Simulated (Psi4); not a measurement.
# wB97M-V/def2-SVPD run of C2H3N (isocyanomethane)

Aim: the vertical ionisation energy of C2H3N (isocyanomethane) at wB97M-V/def2-SVPD, from 2 runs. Input form: a Python script.

The results are computed with Psi4 1.11.

1 further run of the same task is left out (set aside as unsound or not needed).

**Measured values to compare with.**

From NIST CCCBDB, for the gas: dipole moment 3.85 D.

How close the calculation comes is told below.

## 1. The system as given

C2H3N has 6 atoms, charge 0, and is taken as a singlet. SMILES: `[C-]#[N+]C`. The coordinates come from a PBE0-D4/def2-TZVP relaxation.

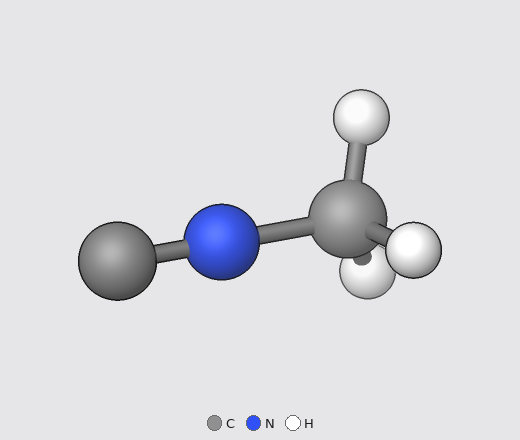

The structure, seen from a chosen angle (carbon grey, nitrogen blue, hydrogen white).

## 2. A single-point energy at wB97M-V/def2-SVPD

c2h3n.xyz reads:

```xyz
6
C2H3N
C      0.799440    -1.723200     0.884040
N      0.355210    -0.765800     0.392860
C     -0.182520     0.393390    -0.201820
H     -1.130780     0.156250    -0.686030
H      0.510850     0.783150    -0.948300
H     -0.352210     1.156210     0.559240
```

c2h3n.py reads:

```python
import psi4

psi4.set_memory('1600 MB')
psi4.set_num_threads(1)
psi4.set_output_file('run.log', False)

with open('c2h3n.xyz') as f:
    atoms = ''.join(f.readlines()[2:])
geom = psi4.geometry('0 1\n' + atoms + 'symmetry c1\nno_reorient\nno_com')

psi4.set_options({
    'basis': 'def2-SVPD',
    'reference': 'rks',
    'puream': True,
    'e_convergence': 1e-09,
    'd_convergence': 1e-08,
    'scf_type': 'pk',
    'dft_radial_points': 99,
    'dft_spherical_points': 590,
})

e, wfn = psi4.energy("WB97M-V", molecule=geom, return_wfn=True)
print(f'WB97M-V energy: {e:.10f} Eh')
```

On the command line:

```console
$ python c2h3n.py
```

run.log:

```text
[...]
  Running in c1 symmetry.
[...]
  Nuclear repulsion =   60.351596915026491
[...]
  Multiplicity = 1
[...]
  Nalpha       = 11
  Nbeta        = 11
[...]
    Number of basis functions: 84
[...]
   @RKS iter   1:  -132.50247666066142   -6.68402e-01   4.05214e-03 DIIS/ADIIS
[...]
   @RKS iter  10:  -132.56801335288719   -2.24816e-11   6.06095e-09 DIIS
[...]
    Orbital Energies [Eh]
    ---------------------
    Doubly Occupied:
       1A    -14.556711     2A    -10.433461     3A    -10.393634
       4A     -1.077930     5A     -0.892746     6A     -0.666742
       7A     -0.589719     8A     -0.589716     9A     -0.444369
      10A     -0.444366    11A     -0.407888
[...]
  @RKS Final Energy:  -132.56801335288719
   => Energetics <=
    Nuclear Repulsion Energy =             60.3515969150264908
    One-Electron Energy =                -296.6303732142476974
    Two-Electron Energy =                 116.7979676677763052
    DFT Exchange-Correlation Energy =     -13.1763215439336570
    Empirical Dispersion Energy =           0.0000000000000000
    VV10 Nonlocal Energy =                  0.0891168224913553
    Total Energy =                       -132.5680133528871920
[...]
 Multipole Moments:
 ------------------------------------------------------------------------------------
     Multipole            Electronic (a.u.)      Nuclear  (a.u.)        Total (a.u.)
 ------------------------------------------------------------------------------------
 L = 1.  Multiply by 2.5417464519 to convert [e a0] to [Debye]
 Dipole X            :        -10.4316639            9.8565280           -0.5751359
 Dipole Y            :         22.4875292          -21.2477971            1.2397321
 Dipole Z            :        -11.5364222           10.9004127           -0.6360095
 Magnitude           :                                                    1.5073902
[...]
```

On the terminal:

```text
WB97M-V energy: -132.5680133529 Eh
```

Wall time 44 s (1 thread of AMD EPYC 9R45 (Zen 5), shared host); peak memory 1 GiB.

## 3. The doublet cation, same level

c2h3n.xyz is that of step 2.

job.py reads:

```python
import psi4

psi4.set_memory('1600 MB')
psi4.set_num_threads(1)
psi4.set_output_file('output.dat', False)

with open('c2h3n.xyz') as f:
    atoms = ''.join(f.readlines()[2:])
mol = psi4.geometry('1 2\n' + atoms + 'symmetry c1')

psi4.set_options({
    'reference': 'uks',
    'puream': True,
    'e_convergence': 1e-09,
    'd_convergence': 1e-08,
    'scf_type': 'pk',
    'dft_radial_points': 99,
    'dft_spherical_points': 590,
    'maxiter': 100,
})

energy_value, wavefunction = psi4.energy('wb97m-v/def2-SVPD', return_wfn=True)
print(f'wb97m-v/def2-SVPD energy: {energy_value:.10f} Eh')
```

On the command line:

```console
$ python job.py
```

output.dat:

```text
[...]
  Running in c1 symmetry.
[...]
  Nuclear repulsion =   60.351596915026484
[...]
  Multiplicity = 2
[...]
  Nalpha       = 11
  Nbeta        = 10
[...]
    Number of basis functions: 84
[...]
   @UKS iter   1:  -132.06537195814883   -2.31297e-01   4.64044e-03 DIIS/ADIIS
[...]
   @UKS iter  12:  -132.14913736264560   -2.73417e-11   7.93126e-09 DIIS
[...]
   @S^2 Observed:                7.829577012E-01
[...]
    Orbital Energies [Eh]
    ---------------------
    Alpha Occupied:
       1A    -14.901734     2A    -10.810043     3A    -10.649500
       4A     -1.389497     5A     -1.159790     6A     -0.908569
       7A     -0.842498     8A     -0.842497     9A     -0.837124
      10A     -0.722252    11A     -0.722248
    Alpha Virtual:
      12A     -0.209890    13A     -0.209890    14A     -0.110977
      15A     -0.056314    16A     -0.025680    17A     -0.006004
      18A     -0.006001    19A      0.017665    20A      0.017667
      21A      0.033609    22A      0.090903    23A      0.090905
      24A      0.098694    25A      0.114035    26A      0.114037
[...]
  @UKS Final Energy:  -132.14913736264560
   => Energetics <=
    Nuclear Repulsion Energy =             60.3515969150264837
    One-Electron Energy =                -290.2073102476292661
    Two-Electron Energy =                 110.6269789775712411
    DFT Exchange-Correlation Energy =     -13.0064756438954952
    Empirical Dispersion Energy =           0.0000000000000000
    VV10 Nonlocal Energy =                  0.0860726362814318
    Total Energy =                       -132.1491373626456038
[...]
 Multipole Moments:
 ------------------------------------------------------------------------------------
     Multipole            Electronic (a.u.)      Nuclear  (a.u.)        Total (a.u.)
 ------------------------------------------------------------------------------------
 L = 1.  Multiply by 2.5417464519 to convert [e a0] to [Debye]
 Dipole X            :          1.7829071           -1.6928737            0.0900334
 Dipole Y            :         -3.8432610            3.6493015           -0.1939595
 Dipole Z            :          1.9716665           -1.8721552            0.0995113
 Magnitude           :                                                    0.2358575
[...]
```

On the terminal:

```text
wb97m-v/def2-SVPD energy: -132.1491373626 Eh
```

It took 64 s on 1 thread of AMD EPYC 9R45 (Zen 5), shared host; peak memory 1 GiB.

## 4. Summary of results

Level: wB97M-V/def2-SVPD.

| quantity | value |
| --- | --- |
| singlet C2H3N: total energy | -132.56801 Eh |
| singlet C2H3N: dipole moment | 3.83 D |
| singlet C2H3N: HOMO energy | -11.10 eV |
| singlet C2H3N: LUMO energy | 1.46 eV |
| singlet C2H3N: HOMO–LUMO gap | 12.56 eV |
| doublet cation: total energy | -132.14914 Eh |
| doublet cation: HOMO energy (highest over α and β) | -19.41 eV |
| doublet cation: LUMO energy (lowest over α and β) | -11.53 eV |
| doublet cation: ⟨S²⟩ | 0.783 |
| vertical ionisation energy (to the doublet cation) | 11.398 eV |

In words: Removing an electron at fixed nuclei costs 11.40 eV (263 kcal/mol). The negative HOMO energy of the first species, 11.10 eV, lies 0.30 eV below that difference. At wB97M-V/def2-SVPD: Experiment gives 3.85 D for the dipole moment (NIST CCCBDB), so the computed value is 0.02 D (0.5 %) too low.
